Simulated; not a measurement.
# The crystal structure of KBr

KBr, cubic, space group Pm3̄m (No. 221), with a = 3.876 Å. Cell and atoms were relaxed with LDA.

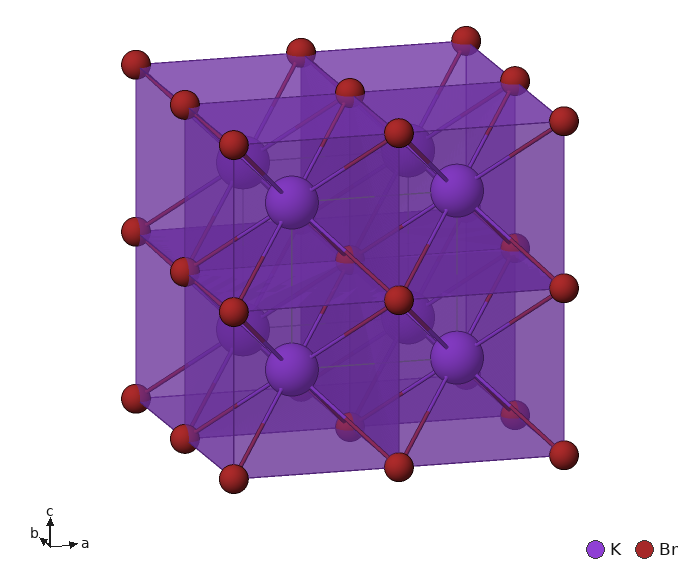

The K atoms sit inside the shaded polyhedra. The frame is the conventional cell. Atoms beyond the cell are drawn where they complete the neighbours of those inside.

Around each K lie eight Br, at the corners of a regular cube, 3.36 Å away. The KBr₈ cubes share faces, edges and corners with one another. Each Br is bound to eight K. Taken together, the bonds run through the whole crystal in three dimensions.

The conventional cell holds 1 formula unit in 58.2 Å³, which makes a density of 3.39 g/cm³. This is not the usual form of KBr, which has the space group Fm3̄m.

Run time: 4.8 s on 4 threads of Arm Neoverse V1, shared host (cell relaxation, LDA, KBr, 2 atoms, charge +0.12, k-mesh 10×10×10, cutoff 420 eV).
